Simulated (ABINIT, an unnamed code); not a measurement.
# AlN (P6_3mc): elastic constants by linear response

Aim: elastic and dielectric response of AlN (P6_3mc).

Calculated with ABINIT 10.8.3; DFT LDA, scalar-relativistic, plane waves, PseudoDojo norm-conserving pseudopotentials.

The database entry behind the starting cell differs from later determinations by our own check (inner coordinate u about 0.002 short), so it need not match the best structure at ambient conditions.

### Step 1. The structure

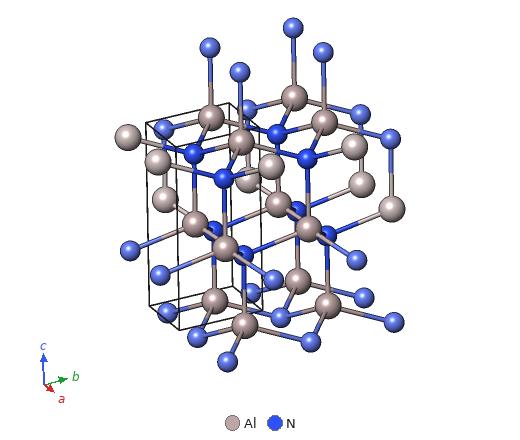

The starting structure, seen slightly off an axis (aluminium light grey, nitrogen blue). 2×2×1 cells are drawn. Some periodic images of atoms are drawn too.

Coordinates:

```
Al N
1.0
     3.08219    0.00000    0.00000
    -1.54109    2.66925    0.00000
     0.00000    0.00000    4.93368
Al N
2 2
Direct
  0.33333 0.66667 0.99902
  0.66667 0.33333 0.49902
  0.33333 0.66667 0.38098
  0.66667 0.33333 0.88098
```

### Step 2. Relaxing the cell and atoms

The harmonic expansion needs vanishing forces, and a free crystal bears no stress, so cell and atoms are brought to rest. Stress is more sensitive to the basis than forces are: the last 3 Ha under the cutoff are smoothed with ecutsm.

The starting cell comes from a relaxation made beforehand in the unnamed code (LDA, PseudoDojo NC).

relax.abi reads:

```
# relaxation
ionmov 2
optcell 2
dilatmx 1.08
ntime 40
tolmxf 1.0d-05
tolvrs 1.0d-14
prtwf 0
prtden 0
chksymtnons 0

# basis, mesh and filling
ecut 44.0
ecutsm 3.0
ngkpt 9 9 4
nshiftk 1
shiftk 0.0 0.0 0.0
istwfk *1
occopt 1
nband 8
nstep 100
diemac 9.0
prtebands 0
prtgsr 0
useylm 1

# cell and atoms
acell 5.82449486 5.82449486 9.323305834
rprim 
    1.0 0.0 0.0
    -0.5 0.8660254038 0.0
    0.0 0.0 1.0
ntypat 2
znucl 13 7
natom 4
typat 1 1 2 2
xred 
    1/3 2/3 -0.0009774821
    2/3 1/3 0.4990225179
    1/3 2/3 0.3809774821
    2/3 1/3 0.8809774821
pp_dirpath "./pseudo"
pseudos "Al.upf, N.upf"
```

Started as:

```console
$ OMP_NUM_THREADS=1 mpirun -n 4 abinit relax.abi > relax.log
```

Numbers of over 12 decimals in the logs are rounded to 6 here.

relax.abo, the main output file:

```text
[banners, grids, parts of the stress and lines that vanish by symmetry left out]
- input  file    -> relax.abi
- output file    -> relax.abo
- root for input  files -> relaxi
[...]
Symmetries : space group P6_3 m c (#186); Bravais hP (primitive hexag.)
[...]
mpw =        4842          nfft =      102400          nkpt =          36
[...]
== DATASET  1 ==================================================================
[...]
cutoff_energies: {ecut:  44.0, pawecutdg:  -1.0, }
[...]
ETOT  1  -25.365799927324    -2.537E+01 2.218E-01 1.421E+03
 ETOT  2  -25.494949726187    -1.291E-01 5.149E-04 1.019E+03
 ETOT  3  -25.685812173836    -1.909E-01 1.905E-03 1.014E+01
 ETOT  4  -25.687422023760    -1.610E-03 2.081E-05 1.723E-01
 ETOT  5  -25.687452012181    -2.999E-05 2.792E-07 3.668E-04
[...]
At SCF step   11       vres2   =  1.65E-15 < tolvrs=  1.00E-14 =>converged.
[...]
sigma(1 1)= -2.18577094E-07  sigma(3 2)=  0.00000000E+00
  sigma(2 2)= -2.18577184E-07  sigma(3 1)=  0.00000000E+00
  sigma(3 3)=  2.73447577E-07  sigma(2 1)=  0.00000000E+00
[...]
convergence: {deltae:  5.578E-13, res2:  1.650E-15, residm:  6.049E-16, diffor: null, }
etotal    :  -2.56874521E+01
[...]
ETOT  1  -25.687452092933    -2.569E+01 5.246E-12 7.481E-06
[...]
At SCF step    7       vres2   =  1.76E-15 < tolvrs=  1.00E-14 =>converged.
[...]
sigma(1 1)= -9.05135316E-08  sigma(3 2)=  0.00000000E+00
  sigma(2 2)= -9.05136217E-08  sigma(3 1)=  0.00000000E+00
  sigma(3 3)=  1.34127227E-07  sigma(2 1)=  0.00000000E+00
[...]
convergence: {deltae:  9.948E-14, res2:  1.764E-15, residm:  9.500E-19, diffor: null, }
etotal    :  -2.56874521E+01
[...]
ETOT  1  -25.687452093714    -2.569E+01 2.936E-12 3.362E-06
[...]
ETOT  6  -25.687452094077    -5.187E-13 2.176E-17 3.362E-14
 ETOT  7  -25.687452094076     6.857E-13 4.045E-19 4.797E-16
 At SCF step    7       vres2   =  4.80E-16 < tolvrs=  1.00E-14 =>converged.
[...]
sigma(1 1)= -6.95579780E-10  sigma(3 2)=  0.00000000E+00
  sigma(2 2)= -6.95669936E-10  sigma(3 1)=  0.00000000E+00
  sigma(3 3)=  1.78280824E-08  sigma(2 1)=  0.00000000E+00
[...]
convergence: {deltae:  6.857E-13, res2:  4.797E-16, residm:  4.045E-19, diffor: null, }
etotal    :  -2.56874521E+01
[...]
At Broyd/MD step   3, gradients are converged :
[...]
sigma(1 1)= -6.95579780E-10  sigma(3 2)=  0.00000000E+00
  sigma(2 2)= -6.95669936E-10  sigma(3 1)=  0.00000000E+00
  sigma(3 3)=  1.78280824E-08  sigma(2 1)=  0.00000000E+00
[...]
- sigma(1 1)= -2.04646637E-05  sigma(3 2)=  0.00000000E+00
- sigma(2 2)= -2.04673162E-05  sigma(3 1)=  0.00000000E+00
- sigma(3 3)=  5.24520292E-04  sigma(2 1)=  0.00000000E+00
[...]
fcart     -9.2458305756E-29 -5.3380827716E-29 -1.0999615508E-06
           strten     -6.9557977954E-10 -6.9566993615E-10  1.7828082368E-08
================================================================================

[key lines of the parts left out:]
pressure_GPa:  -1.6120E-04
Total energy (etotal) [Ha]= -2.56874520940761E+01
```

It took 84 s on 4 MPI ranks of Intel Xeon Platinum 8175M at 2.50GHz (Skylake/Cascade Lake), shared host; 5.6 min of CPU time.

Little changed from the start: no atom moved by 0.005 Å and no cell edge by 0.1 %.

Read from the output:

```yaml
volume_per_atom: 10.15 Å³
pressure: -1.61e-4 GPa
```

### Step 3. Self-consistent run for the response

First-order wavefunctions inherit every error of the ground state, hence the very tight tolvrs. The mesh is shifted off Γ, since shifted meshes converge sums over the zone faster. ecutsm smooths the kinetic energy at the cutoff, which the strain response needs since the basis changes with the cell.

gs.abi reads:

```
# ground state
tolvrs 1.0d-16
prtden 1
prtwf 1

# basis, mesh and filling
ecut 44.0
ecutsm 3.0
ngkpt 9 9 4
nshiftk 1
shiftk 0.0 0.0 0.5
istwfk *1
occopt 1
nband 8
nstep 100
diemac 9.0
prtebands 0
prtgsr 0
useylm 1

# cell and atoms
acell 5.82456103 5.82456103 9.323163095
rprim 
    1.0 0.0 0.0
    -0.5 0.8660254038 0.0
    0.0 0.0 1.0
ntypat 2
znucl 13 7
natom 4
typat 1 1 2 2
xred 
    1/3 2/3 -0.0009757855
    2/3 1/3 0.4990242145
    1/3 2/3 0.3809757855
    2/3 1/3 0.8809757855
pp_dirpath "./pseudo"
pseudos "Al.upf, N.upf"
```

Started as:

```console
$ OMP_NUM_THREADS=1 mpirun -n 4 abinit gs.abi > gs.log
```

gs.abo, the main output file:

```text
[banners, grids, parts of the stress and lines that vanish by symmetry left out]
- input  file    -> gs.abi
- output file    -> gs.abo
- root for input  files -> gsi
[...]
Symmetries : space group P6_3 m c (#186); Bravais hP (primitive hexag.)
[...]
mpw =        3838          nfft =       77760          nkpt =          24
[...]
== DATASET  1 ==================================================================
[...]
cutoff_energies: {ecut:  44.0, pawecutdg:  -1.0, }
[...]
ETOT  1  -25.365946893355    -2.537E+01 2.029E-01 1.059E+03
 ETOT  2  -25.503293331145    -1.373E-01 3.225E-04 7.397E+02
 ETOT  3  -25.685642450156    -1.823E-01 1.960E-03 8.453E+00
 ETOT  4  -25.687410015272    -1.768E-03 2.254E-05 1.728E-01
 ETOT  5  -25.687449866531    -3.985E-05 5.961E-07 2.736E-04
[...]
ETOT 12  -25.687449958539     3.055E-13 1.947E-17 5.554E-15
 ETOT 13  -25.687449958539    -3.837E-13 8.579E-19 5.911E-17
 At SCF step   13       vres2   =  5.91E-17 < tolvrs=  1.00E-16 =>converged.
[...]
sigma(1 1)=  1.56877295E-08  sigma(3 2)=  0.00000000E+00
  sigma(2 2)=  1.56876394E-08  sigma(3 1)=  0.00000000E+00
  sigma(3 3)= -1.51207937E-07  sigma(2 1)=  0.00000000E+00
[...]
convergence: {deltae: -3.837E-13, res2:  5.911E-17, residm:  8.579E-19, diffor: null, }
etotal    :  -2.56874500E+01
[...]
sigma(1 1)=  1.56877295E-08  sigma(3 2)=  0.00000000E+00
  sigma(2 2)=  1.56876394E-08  sigma(3 1)=  0.00000000E+00
  sigma(3 3)= -1.51207937E-07  sigma(2 1)=  0.00000000E+00
[...]
- sigma(1 1)=  4.61548937E-04  sigma(3 2)=  0.00000000E+00
- sigma(2 2)=  4.61546285E-04  sigma(3 1)=  0.00000000E+00
- sigma(3 3)= -4.44869109E-03  sigma(2 1)=  0.00000000E+00
[...]
fcart      9.2458305760E-29  5.3380827719E-29 -2.3130887899E-06
           strten      1.5687729516E-08  1.5687639360E-08 -1.5120793677E-07
================================================================================

[key lines of the parts left out:]
pressure_GPa:   1.1752E-03
```

Run time: 24 s. Hardware: 4 MPI ranks.

This step gave:

```yaml
pressure: 0.001175 GPa
```

The cell stands at 0.0012 GPa, close enough for phonons.

### Step 4. Empty bands

Empty bands on the ground state's density check that the gap assumed so far is there in this cell.

gap.abi reads:

```
# empty bands on the ground state's density
iscf -2
getden_filepath "gso_DEN"
tolwfr 1.0d-12
nbdbuf 2
prtwf 0

# basis, mesh and filling
ecut 44.0
ecutsm 3.0
ngkpt 9 9 4
nshiftk 1
shiftk 0.0 0.0 0.0
istwfk *1
occopt 1
nband 12
nstep 100
diemac 9.0
prtebands 0
prtgsr 0
useylm 1

# cell and atoms
acell 5.82456103 5.82456103 9.323163095
rprim 
    1.0 0.0 0.0
    -0.5 0.8660254038 0.0
    0.0 0.0 1.0
ntypat 2
znucl 13 7
natom 4
typat 1 1 2 2
xred 
    1/3 2/3 -0.0009757855
    2/3 1/3 0.4990242145
    1/3 2/3 0.3809757855
    2/3 1/3 0.8809757855
pp_dirpath "./pseudo"
pseudos "Al.upf, N.upf"
```

Started as:

```console
$ OMP_NUM_THREADS=1 mpirun -n 4 abinit gap.abi > gap.log
```

gap.abo, the main output file:

```text
[banners, grids, parts of the stress and lines that vanish by symmetry left out]
- input  file    -> gap.abi
- output file    -> gap.abo
- root for input  files -> gapi
[...]
Symmetries : space group P6_3 m c (#186); Bravais hP (primitive hexag.)
[...]
mpw =        3849          nfft =       77760          nkpt =          36
[...]
== DATASET  1 ==================================================================
[...]
cutoff_energies: {ecut:  44.0, pawecutdg:  -1.0, }
[...]
-outvars: echo values of variables after computation
            acell      5.8245610300E+00  5.8245610300E+00  9.3231630950E+00 Bohr
================================================================================
```

Elapsed: 22 s, on 4 MPI ranks; 88 s of CPU time.

Numbers from this step:

```
gap on the k-mesh : 4.491 eV
```

In this cell the gap on the mesh is 4.5 eV, direct, so fixed occupations hold.

### Step 5. Linear response at Γ

The derivative of the wavefunctions by k comes first, since the response to a field is built on it; then the field and the displacements that symmetry doesn't supply are solved at q = 0. Strain perturbations add the elastic and piezoelectric tensors.

It reads the wavefunctions written in step 3.

dfpt_gamma.abi reads:

```
ndtset 2

# common to the responses
getwfk_filepath "gso_WFK"
kptopt 2
nqpt 1
qpt 0.0 0.0 0.0
asr 0
chneut 0

# d/dk
rfelfd1 2
rfdir1 1 1 1
iscf1 -3
tolwfr1 1.0d-20

# displacements, field, strain
rfphon2 1
rfatpol2 1 4
rfdir2 1 1 1
rfelfd2 3
getddk2 1
rfstrs2 3
tolvrs2 1.0d-10
prtwf2 0

# basis, mesh and filling
ecut 44.0
ecutsm 3.0
ngkpt 9 9 4
nshiftk 1
shiftk 0.0 0.0 0.5
istwfk *1
occopt 1
nband 8
nstep 100
diemac 9.0
prtebands 0
prtgsr 0
useylm 1

# cell and atoms
acell 5.82456103 5.82456103 9.323163095
rprim 
    1.0 0.0 0.0
    -0.5 0.8660254038 0.0
    0.0 0.0 1.0
ntypat 2
znucl 13 7
natom 4
typat 1 1 2 2
xred 
    1/3 2/3 -0.0009757855
    2/3 1/3 0.4990242145
    1/3 2/3 0.3809757855
    2/3 1/3 0.8809757855
pp_dirpath "./pseudo"
pseudos "Al.upf, N.upf"
```

Started as:

```console
$ OMP_NUM_THREADS=1 mpirun -n 4 abinit dfpt_gamma.abi > dfpt_gamma.log
```

dfpt_gamma.abo, the main output file:

```text
[banners, grids, parts of the stress and lines that vanish by symmetry left out]
- input  file    -> dfpt_gamma.abi
- output file    -> dfpt_gamma.abo
- root for input  files -> dfpt_gammai
[...]
DATASET    1 : space group P6_3 m c (#186); Bravais hP (primitive hexag.)
[...]
nfft =       77760          nkpt =         162
[...]
DATASET    2 : space group P6_3 m c (#186); Bravais hP (primitive hexag.)
[...]
nfft =       77760          nkpt =         162
[...]
== DATASET  1 ==================================================================
[...]
cutoff_energies: {ecut:  44.0, pawecutdg:  -1.0, }
[...]
-  7.00000   5.00000  180309                  znucl, zion, pspdat
[...]
Perturbation : derivative vs k along direction   1
[...]
-ETOT  1  -24.980429156173     -2.498E+01 6.543E+00 0.000E+00
 ETOT  2  -25.095645491539     -1.152E-01 1.054E+01 0.000E+00
 ETOT  3  -25.097217917714     -1.572E-03 2.762E-02 0.000E+00
 ETOT  4  -25.097248909603     -3.099E-05 1.528E-03 0.000E+00
 ETOT  5  -25.097249658361     -7.488E-07 3.252E-06 0.000E+00
[...]
At SCF step   15   max residual=  9.95E-21 < tolwfr=  1.00E-20 =>converged.
[...]
Perturbation : derivative vs k along direction   2
[...]
-ETOT  1  -24.981573295407     -2.498E+01 6.542E+00 0.000E+00
[...]
At SCF step   15   max residual=  9.95E-21 < tolwfr=  1.00E-20 =>converged.
[...]
Perturbation : derivative vs k along direction   3
[...]
-ETOT  1  -7.308277     -7.308E+00 2.087E-01 0.000E+00
[...]
At SCF step   15   max residual=  9.98E-21 < tolwfr=  1.00E-20 =>converged.
[...]
1        1       1.5709213255   -0.0000000000
     1        2      -0.5441831101    0.0000000000
     1        3       0.0000000000    0.0000000000
     2        1      -0.5441831101    0.0000000000
     2        2       0.9425527953   -0.0000000000
     2        3       0.0000000000    0.0000000000
     3        1       0.0000000000    0.0000000000
     3        2       0.0000000000    0.0000000000
     3        3       0.9620108875   -0.0000000000
[...]
== DATASET  2 ==================================================================
[...]
cutoff_energies: {ecut:  44.0, pawecutdg:  -1.0, }
[...]
Perturbation : displacement of atom   1   along direction   1
[...]
-ETOT  1   5.916852     -1.936E+01 1.534E-01 4.935E+02
[...]
At SCF step   10       vres2   =  8.07E-11 < tolvrs=  1.00E-10 =>converged.
[...]
Perturbation : displacement of atom   1   along direction   3
[...]
-ETOT  1   21.106542218355     -6.953E+01 6.620E-01 7.934E+03
[...]
At SCF step   13       vres2   =  1.87E-12 < tolvrs=  1.00E-10 =>converged.
[...]
Perturbation : displacement of atom   3   along direction   1
[...]
-ETOT  1   8.956663     -1.236E+03 1.535E+00 6.488E+03
[...]
At SCF step   11       vres2   =  7.28E-12 < tolvrs=  1.00E-10 =>converged.
[...]
Perturbation : displacement of atom   3   along direction   3
[...]
-ETOT  1   32.279126577980     -3.237E+03 3.049E+00 1.015E+05
[...]
At SCF step   12       vres2   =  1.45E-11 < tolvrs=  1.00E-10 =>converged.
[...]
Perturbation : homogeneous electric field along direction   1
[...]
-ETOT  1  -110.33651862824     -1.103E+02 8.258E+00 1.037E+04
[...]
Perturbation : homogeneous electric field along direction   3
[...]
-ETOT  1  -34.511633872765     -3.451E+01 2.563E+00 2.592E+03
[...]
-ETOT  1   10.982663177627     -2.009E+01 1.549E+02 1.626E+04
[...]
-ETOT  1   10.984567728051     -2.009E+01 1.424E+02 1.627E+04
[...]
-ETOT  1   10.837677635742     -2.202E+01 1.177E+01 1.585E+04
[...]
-ETOT  1   1.647605     -1.387E+01 1.089E+01 1.492E+03
[...]
-ETOT  1   1.646632     -1.387E+01 8.672E+00 1.492E+03
[...]
At SCF step    9       vres2   =  4.85E-12 < tolvrs=  1.00E-10 =>converged.
[...]
-ETOT  1   2.420675     -1.493E+01 4.871E+01 3.188E+03
[...]
ETOT  8   1.739665     -1.445E-11 4.583E-12 1.131E-10
 ETOT  9   1.739665     -5.951E-13 2.301E-13 3.054E-12
 At SCF step    9       vres2   =  3.05E-12 < tolvrs=  1.00E-10 =>converged.
[...]
Dielectric tensor, in cartesian coordinates,
[...]
1    6   1    6         4.3492987845        -0.0000000000
   1    6   2    6         0.0000000000        -0.0000000000
   1    6   3    6        -0.0000000000        -0.0000000000
   2    6   1    6         0.0000000000        -0.0000000000
   2    6   2    6         4.3492987847        -0.0000000000
   2    6   3    6        -0.0000000000        -0.0000000000
   3    6   1    6        -0.0000000000        -0.0000000000
   3    6   2    6        -0.0000000000        -0.0000000000
   3    6   3    6         4.5663336603        -0.0000000000
  Effective charges, in cartesian coordinates,
[...]
1    1   1    6         2.5083198800         0.0000000000
   2    1   1    6        -0.0000000000         0.0000000000
   3    1   1    6         0.0000000000         0.0000000000
   1    2   1    6         2.5083198800         0.0000000000
   2    2   1    6        -0.0000000000         0.0000000000
[...]
Effective charges, in cartesian coordinates,
[...]
Rigid-atom elastic tensor , in cartesian coordinates,
[...]
2    4   2    7        -0.2161373047         0.0000000000
   2    4   3    7         0.0000000000         0.0000000000
   2    4   1    8         0.1093252041         0.0000000000
   2    4   2    8         0.0000000128         0.0000000000
   2    4   3    8        -0.0000000006         0.0000000000
   3    4   1    7         0.1142796687         0.0000000000
[...]
Rigid-atom proper piezoelectric tensor, in cartesian coordinates,
[...]
3    6   2    8        -0.0000000000         0.0000000000
   3    6   3    8        -0.0000000000         0.0000000000
  Phonon wavevector (reduced coordinates) :  0.00000  0.00000  0.00000
 Phonon energies in Hartree :
[...]
Phonon frequencies in cm-1    :
- -3.146066E-01 -1.946770E-01 -1.946756E-01  2.415269E+02  2.415269E+02
-  5.547453E+02  6.251759E+02  6.725387E+02  6.725387E+02  6.833560E+02
-  6.833560E+02  7.357485E+02
  Phonon at Gamma, with non-analyticity in the
[...]
Phonon energies in Hartree :
[...]
Phonon frequencies in cm-1    :
- -3.146066E-01 -1.946770E-01 -1.889243E-01  2.415269E+02  2.415269E+02
-  5.547453E+02  6.251759E+02  6.725387E+02  6.725387E+02  6.833560E+02
-  7.357485E+02  9.205840E+02
  Phonon at Gamma, with non-analyticity in the
[...]
Phonon energies in Hartree :
[...]
Phonon frequencies in cm-1    :
- -3.146066E-01 -1.946756E-01 -1.889257E-01  2.415269E+02  2.415269E+02
-  5.547453E+02  6.251759E+02  6.725387E+02  6.725387E+02  6.833560E+02
-  7.357485E+02  9.205840E+02
  Phonon at Gamma, with non-analyticity in the
[...]
Phonon energies in Hartree :
[...]
Phonon frequencies in cm-1    :
- -3.096716E-01 -1.946770E-01 -1.946756E-01  2.415269E+02  2.415269E+02
-  5.547453E+02  6.725387E+02  6.725387E+02  6.833560E+02  6.833560E+02
-  7.357485E+02  8.953782E+02
[...]
fcart2     0.0000000000E+00  0.0000000000E+00  0.0000000000E+00
           strten2     0.0000000000E+00  0.0000000000E+00  0.0000000000E+00
================================================================================
```

It took 20 min on 4 MPI ranks; 79 min of CPU time.

This step gave:

```yaml
miss_of_the_charge_sum_rule: 0.001393 e
largest_acoustic_frequency_at_the_zone_centre_before_the_sum_rule: -0.31 cm⁻¹
highest_optical_zone_centre_mode_no_lo_to_term: 735.8 cm⁻¹
lowest_optical_zone_centre_mode: 241.5 cm⁻¹
mean_high_frequency_dielectric_constant: 4.422
largest_born_charge_in_size_third_of_the_trace: 2.563 e
```

Born charge (rows field, columns displacement), before the sum rule (e), principal values of the symmetric part by kind of site:

| atom | atoms with these values | low | middle | high | mean |
| --- | --- | --- | --- | --- | --- |
| Al1 | 2 | 2.51 | 2.51 | 2.67 | 2.56 |
| N3 | 2 | -2.67 | -2.51 | -2.51 | -2.56 |

In full for N3:

```
-2.51  0.00  0.00
 0.00 -2.51  0.00
 0.00  0.00 -2.67
```

High-frequency dielectric tensor:

```
4.35 0.00 0.00
0.00 4.35 0.00
0.00 0.00 4.57
```

The acoustic modes at Γ come out as far as 0.3 cm⁻¹ from zero, where they should vanish, a small numerical error; the Born charges miss their sum rule by 0.0014 e, which is good.

(Part 1 of 4 ends here.)

[Host names and launcher messages were left out of these logs when they were recorded.]

[Logs are printed without paths, hosts, clocks, repeated set-up lines and the standing remarks that a program may print on its own settings, such as how far it seeks lower states.]

[Hosts, paths, dates, database ids (printed as entryN), source tags and the programs' standing remarks are cut or masked in the printed files.]
